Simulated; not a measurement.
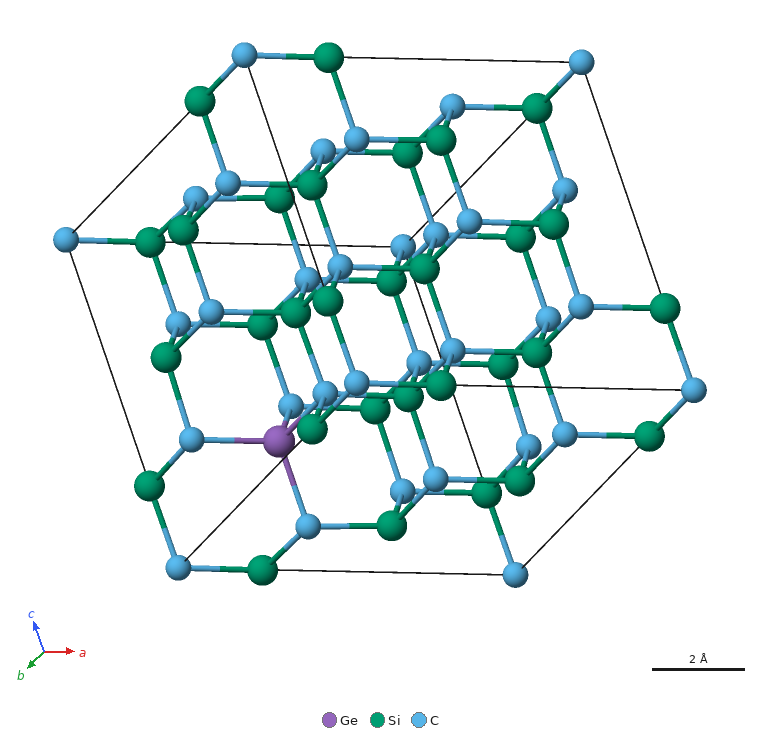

**Figure 1.** The structure (ball-and-stick view of the cell of the calculation, seen at an oblique angle).

# GeSi15C16: single-point calculation

The run: single-point calculation of GeSi15C16 (defect cell, 32 atoms in the cell). Method and program: DFT, PBE, dispersion d4, plane waves, PAW, no spin polarisation.

The structure derives from a Materials Project entry.

## Input
```yaml
crystal:
  lattice:
    - [-4.3797259407, -4.3797259407, 4.3797259407]
    - [4.3797259407, -4.3797259407, -4.3797259407]
    - [4.3797259407, 4.3797259407, 4.3797259407]
  atoms:
    - { symbol: Ge, position: [0.25, 0.75, 0.25] }
    - { symbol: Si, position: [-0.0015544414, 0.75, 0.5006571569] }
    - { symbol: Si, position: [0.5006571569, 0.4984455586, 0.25] }
    - { symbol: Si, position: [0.25, 0.4984455586, 0.5006571569] }
    - { symbol: Si, position: [-0.0006571569, 0.4993428431, 0.7477884018] }
    - { symbol: Si, position: [0.75, 0.75, 0.75] }
    - { symbol: Si, position: [0.5006571569, 0.75, -0.0015544414] }
    - { symbol: Si, position: [-0.0015544414, 0.0006571569, 0.25] }
    - { symbol: Si, position: [0.75, 0.25, 0.25] }
    - { symbol: Si, position: [0.5015544414, 0.2522115982, 0.5015544414] }
    - { symbol: Si, position: [0.25, 0.25, 0.75] }
    - { symbol: Si, position: [-0.0006571569, 0.2477884018, -0.0006571569] }
    - { symbol: Si, position: [0.7477884018, 0.4993428431, -0.0006571569] }
    - { symbol: Si, position: [0.7522115982, 0.0015544414, 0.5015544414] }
    - { symbol: Si, position: [0.5015544414, 0.0015544414, 0.7522115982] }
    - { symbol: Si, position: [0.25, 0.0006571569, -0.0015544414] }
    - { symbol: C, position: [0.25, 0.4906750653, 0.25] }
    - { symbol: C, position: [-0.0004043335, 0.4995956665, 0.4987061642] }
    - { symbol: C, position: [0.5004043335, 0.2491104976, 0.25] }
    - { symbol: C, position: [0.25, 0.2491104976, 0.5004043335] }
    - { symbol: C, position: [0.0012938358, 0.2508895024, 0.7508895024] }
    - { symbol: C, position: [0.7508895024, 0.5012938358, 0.7508895024] }
    - { symbol: C, position: [0.4987061642, 0.4995956665, -0.0004043335] }
    - { symbol: C, position: [0.9906750653, 0.75, 0.25] }
    - { symbol: C, position: [0.7491104976, 0.0004043335, 0.25] }
    - { symbol: C, position: [0.5093249347, 0.0093249347, 0.5093249347] }
    - { symbol: C, position: [0.25, 0.0004043335, 0.7491104976] }
    - { symbol: C, position: [-0.0004043335, -0.0012938358, -0.0004043335] }
    - { symbol: C, position: [0.7508895024, 0.2508895024, 0.0012938358] }
    - { symbol: C, position: [0.7491104976, 0.75, 0.5004043335] }
    - { symbol: C, position: [0.5004043335, 0.75, 0.7491104976] }
    - { symbol: C, position: [0.25, 0.75, -0.0093249347] }
  host:
    lattice:
      - [0.0, 2.1898629703, 2.1898629703]
      - [2.1898629703, 0.0, 2.1898629703]
      - [2.1898629703, 2.1898629703, 0.0]
    atoms:
      - { symbol: Si, position: [0.25, 0.25, 0.25] }
      - { symbol: C, position: [0.0, 0.0, 0.0] }
basis:
  ecutwfc: "450 eV"
  xc_grid: 2
kpoints:
  mp_grid: { grid: [2, 2, 2], shift: [0.5, 0.5, 0.5] }
hamiltonian:
  xc: pbe
  dispersion: d4
scf:
  occupations: { method: gaussian, width: 0.01 }
output:
  forces: true
  eigenvalues: true
```

Command:
```bash
dft run input.yaml --threads 4 --pin off --max-ram 6144MiB --backend cpu --events-out ev --progress --plain --runs-dir out
```

## Log
```
Engine: dft, aarch64-unknown-linux-gnu
Pseudopotentials: kind: paw
Pseudopotential: Ge, paw, valence charge 14, recommended cutoff 420 eV (normal), Ge.paw
Pseudopotential: Si, paw, valence charge 4, recommended cutoff 420 eV (normal), Si.paw
Pseudopotential: C, paw, valence charge 4, recommended cutoff 420 eV (normal), C.paw
Functional definition: PBE
  parameter kappa = 0.804
  parameter beta = 0.06672455060314922
  exchange = pbe_x(kappa = kappa, mu = beta*pi^2/3)
  correlation = pbe_c(beta = beta)
Crystal: 32 atoms, lattice volume = 336.048 Å³
Basis set: ecut = 450 eV, 7155 PW (Γ), exchange–correlation on 108×108×108 points (8 copies of the dense FFT grid, shifted against one another)
Bands: 101, of which v1, the nominal top of the filled ones, is band 69 counted from 1 (68 counted from 0)
Symmetry: 24 space group operations
Space group: I-43m (ITA 217), of the structure as read, at distance tolerance 7.0e-5 Å
k-points: 2 of 8 (time reversal used)
Non-local potential: Ge, projectors of the file, l = 0: 2, l = 1: 2, l = 2: 3, l = 3: 1
Non-local potential: Si, projectors of the file, l = 0: 2, l = 1: 2, l = 2: 2
Non-local potential: C, projectors of the file, l = 0: 2, l = 1: 2, l = 2: 1
PAW form: soft (Blöchl's): semilocal exchange-correlation on the pseudo side does not see the compensation charge
PAW one-centre angular grid: Ge, 590 points (default); XC on 64 Gauss nodes
PAW one-centre angular grid: Si, 110 points (default); XC on 64 Gauss nodes
PAW one-centre angular grid: C, 110 points (default); XC on 64 Gauss nodes
Initial density: superposition of atomic densities (neutral atoms: chi_scale 0, normalization atom), corrected by the library's trained network
Initial wavefunctions: pseudopotential atomic-orbital guess
Functional: x = pbe(κ = 0.804, μ = 0.2195149727645171), c = pbe(β = 0.06672455060314922)
SCF iter   1: F=—  HF=-17862.843147 eV  |F-HF|=—  |Δ(HF+E_count)|=         —  Δρ=2.29e-3  dr2=2.63e-2  ethr=1.77e-3  ⟨swp⟩=6.5  Hψ=924  notcnv=0  defer=6
preconditioner: auto → Resta (q_TF=auto, 2.352 Å⁻¹)  ε∞=4.3  [insulator: Δε(μ)=2.629 eV  Ē_g=13.181 eV  σ=0.010 eV  W_gap=1.00  n_scr=78 (ndim 8)  ℏωp=23.8 eV  f_vac=0.000  D(μ)=0.00/eV (n_scr^D=0)  ε∞_Penn≈4.3]
SCF iter   2: F=—  HF=-17862.838769 eV  |F-HF|=—  |Δ(HF+E_count)|=   4.38e-3  Δρ=9.44e-4  dr2=2.47e-3  ethr=1.91e-5  ⟨swp⟩=2.0  Hψ=388  notcnv=0  defer=48
SCF iter   3: F=—  HF=-17862.838954 eV  |F-HF|=—  |Δ(HF+E_count)|=   1.85e-4  Δρ=3.22e-4  dr2=3.08e-4  ethr=1.79e-6  ⟨swp⟩=2.0  Hψ=308  notcnv=0  defer=8
automatic band count: iteration 3 solves 81 bands in place of 101: the levels show a gap, and the empty bands left out lie too high to hold charge; the band table lists the bands solved (type scf.n_extra_bands for more)
SCF iter   4: F=—  HF=-17862.838991 eV  |F-HF|=—  |Δ(HF+E_count)|=   3.66e-5  Δρ=1.28e-4  dr2=4.32e-5  ethr=2.24e-7  ⟨swp⟩=2.0  Hψ=292  notcnv=0  defer=8
SCF iter   5: F=—  HF=-17862.838931 eV  |F-HF|=—  |Δ(HF+E_count)|=   6.02e-5  Δρ=3.12e-5  dr2=2.38e-6  ethr=3.13e-8  ⟨swp⟩=2.0  Hψ=292  notcnv=0  defer=8
SCF iter   6: F=—  HF=-17862.838932 eV  |F-HF|=—  |Δ(HF+E_count)|=   1.30e-6  Δρ=8.94e-6  dr2=2.28e-7  ethr=1.72e-9  ⟨swp⟩=2.0  Hψ=281  notcnv=0  defer=8
SCF iter   7: F=-17862.838932 eV  HF=-17862.838932 eV  |F-HF|=3.30e-9  |Δ(HF+E_count)|=   6.64e-8  Δρ=1.99e-6  dr2=1.11e-8  ethr=7.25e-11  ⟨swp⟩=7.5  Hψ=661  notcnv=0
SCF 1 converged in 7 iterations: F = -17862.838932 eV  dr2 = 1.11e-8
  greatest PAW one-centre occupation: 0.998 electrons in one spin orbital (limit 2), on the Ge atom at site 0 (counted from 0), in its partial waves of l = 2
SCF converged after 7 iterations
Free energy (F): -17862.838932 eV
Harris-Foulkes:  -17862.838932 eV  (|F-HF|=3.30e-9)
Internal energy: -17862.838932 eV  (E = F + TS)
E sigma→0 (E₀):  -17862.838932 eV
Fermi energy:    10.316579 eV
--- Per-component energies (eV) ---
  E_band       = 323.495198
  E_kinetic    = 2232.011785
  E_local      = -4525.912986  (includes V_loc(G=0)·N_el)
  E_nonlocal   = 1225.578623
  E_hartree    = 1808.477191
  E_xc         = -1704.766905
  E_vxc        = -1763.088354  (∫ρ·V_xc dr)
  E_paw        = -11302.794810  (= ΣΔE_a)
  E_vpaw       = -462.047335  (= ΣTr[D̂ρ^β])
  E_aug_tail   = 0.000139  (compensation charges beyond the density's cutoff)
  E_ewald      = -5584.964839
  E_disp       = -10.467129  (pairwise vdW)
  E_smearing   = -0.000000  (= −TS)
  E_closure    = 0.000000  (closes the sum)
  Σ components = -17862.838932   (vs F -17862.838932, Δ=0.00e0)
--- Forces (eV/Å), atoms counted from 1 ---
  atom   1  Ge    -0.00000000    -0.00000000    -0.00000000
  atom   2  Si    -0.00246117    -0.00246117    -0.00411851
  atom   3  Si     0.00246117     0.00411851    -0.00246117
  atom   4  Si    -0.00411851    -0.00246117    -0.00246117
  atom   5  Si     0.00246117    -0.00411851     0.00246117
  atom   6  Si    -0.00000000     0.00000000     0.00000000
  atom   7  Si     0.00246117     0.00246117    -0.00411851
  atom   8  Si    -0.00246117     0.00411851     0.00246117
  atom   9  Si     0.00000000     0.00000000     0.00000000
  atom  10  Si    -0.00246117     0.00246117     0.00411851
  atom  11  Si    -0.00000000     0.00000000     0.00000000
  atom  12  Si     0.00246117    -0.00246117     0.00411851
  atom  13  Si     0.00411851    -0.00246117     0.00246117
  atom  14  Si     0.00411851     0.00246117    -0.00246117
  atom  15  Si    -0.00246117    -0.00411851    -0.00246117
  atom  16  Si    -0.00411851     0.00246117     0.00246117
  atom  17  C     -0.00044857     0.00044857     0.00044857
  atom  18  C     -0.00010297     0.00801581    -0.00010297
  atom  19  C     -0.00010297    -0.00801581     0.00010297
  atom  20  C      0.00801581     0.00010297     0.00010297
  atom  21  C     -0.00801581    -0.00010297     0.00010297
  atom  22  C      0.00010297    -0.00010297    -0.00801581
  atom  23  C     -0.00801581     0.00010297    -0.00010297
  atom  24  C      0.00044857     0.00044857    -0.00044857
  atom  25  C      0.00010297    -0.00801581    -0.00010297
  atom  26  C      0.00044857    -0.00044857     0.00044857
  atom  27  C      0.00801581    -0.00010297    -0.00010297
  atom  28  C     -0.00010297     0.00010297    -0.00801581
  atom  29  C      0.00010297     0.00801581     0.00010297
  atom  30  C      0.00010297     0.00010297     0.00801581
  atom  31  C     -0.00010297    -0.00010297     0.00801581
  atom  32  C     -0.00044857    -0.00044857    -0.00044857
  max |Σ_I F_I| component: 6.18e-18 eV/Å
--- Band table (eV) ---
  k-point 0: bands = ["-14.2306", "-14.2306", "-14.2306", "-14.1673", "-14.1673", "-4.6929", "-4.6350", "-4.6350", "-4.6350", "-1.9987", "-1.9255", "-1.9255", "-1.9255", "-1.9143", "-1.9143", "-1.9143", "-1.9032", "-1.9032", "-1.8664", "-1.8664", "-1.8664", "2.1669", "2.4426", "2.4426", "2.4426", "2.4639", "2.4639", "2.4752", "2.4752", "2.4752", "2.5415", "2.5415", "2.5415", "5.1636", "5.2531", "5.2531", "5.2531", "5.5123", "5.5123", "5.5123", "5.5251", "5.5734", "5.5734", "5.5734", "5.6188", "5.6188", "5.6243", "5.6243", "5.6243", "7.1490", "7.1490", "7.1490", "7.1768", "7.1938", "7.1938", "7.2248", "7.2248", "7.2248", "7.3047", "7.3047", "7.3047", "8.8681", "8.8681", "8.8681", "8.8805", "8.8805", "9.0002", "9.0002", "9.0002", "13.0675", "13.1746", "13.1746", "13.1746", "13.1906", "13.1906", "13.1906", "13.3255", "13.3255", "13.3651", "13.3651", "13.3651"]
  k-point 1: bands = ["-14.2306", "-14.2306", "-14.2306", "-14.1673", "-14.1673", "-5.4338", "-3.9150", "-3.8713", "-3.8677", "-3.8677", "-2.6470", "-2.5908", "-2.5786", "-2.5786", "-2.4072", "-1.4171", "-1.4089", "-1.4026", "-1.4026", "-0.7285", "-0.7285", "1.8155", "2.0014", "2.0116", "2.0116", "2.0326", "2.0379", "2.6148", "2.6658", "2.6908", "2.6908", "3.5751", "4.2794", "4.2854", "4.2854", "4.3214", "4.9936", "5.0057", "5.0694", "5.0694", "5.4686", "5.4785", "5.4951", "5.4951", "6.6203", "6.6424", "6.6424", "6.6670", "6.6678", "6.6760", "6.6760", "6.7009", "6.7009", "6.8080", "7.0533", "7.1130", "7.1130", "7.1399", "8.2234", "8.2234", "8.2359", "8.2624", "8.3299", "8.4081", "8.4177", "8.4469", "8.4469", "8.8451", "8.8451", "11.6330", "12.6024", "12.6024", "14.1890", "14.5045", "14.5453", "14.5453", "14.5596", "14.7835", "14.7962", "14.9034", "14.9034"]
```

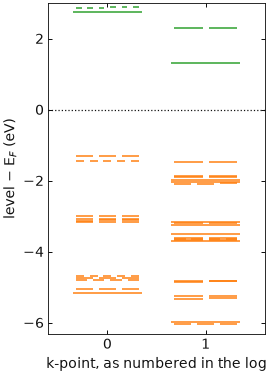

**Figure 2.** Kohn–Sham levels near the Fermi level (dotted) at the few k-points that the log prints; levels within 0.02 eV of each other stand side by side. Among these points the highest filled and lowest empty levels are 2.63 eV apart, which is the gap on the mesh.

## Results in brief

```json
{"quantity": "outcome", "value": "converged"}
{"quantity": "electrons treated", "value": "138"}
{"quantity": "free energy", "value": "−17862.8389 eV"}
{"quantity": "Fermi energy", "value": "10.317 eV"}
{"quantity": "gap on the k-point mesh", "value": "2.63 eV"}
{"quantity": "largest force (length of the vector)", "value": "0.008 eV/Å"}
{"quantity": "hardware", "value": "4 threads of Arm Neoverse V1, 24 GiB of memory available, shared host"}
{"quantity": "wall time", "value": "4.2 s (CPU time 14 s)"}
{"quantity": "peak memory", "value": "0.69 GiB"}
```

Settings chosen away from the usual ones: hamiltonian.dispersion set to d4; basis.ecutwfc set to 450 eV (from 420).
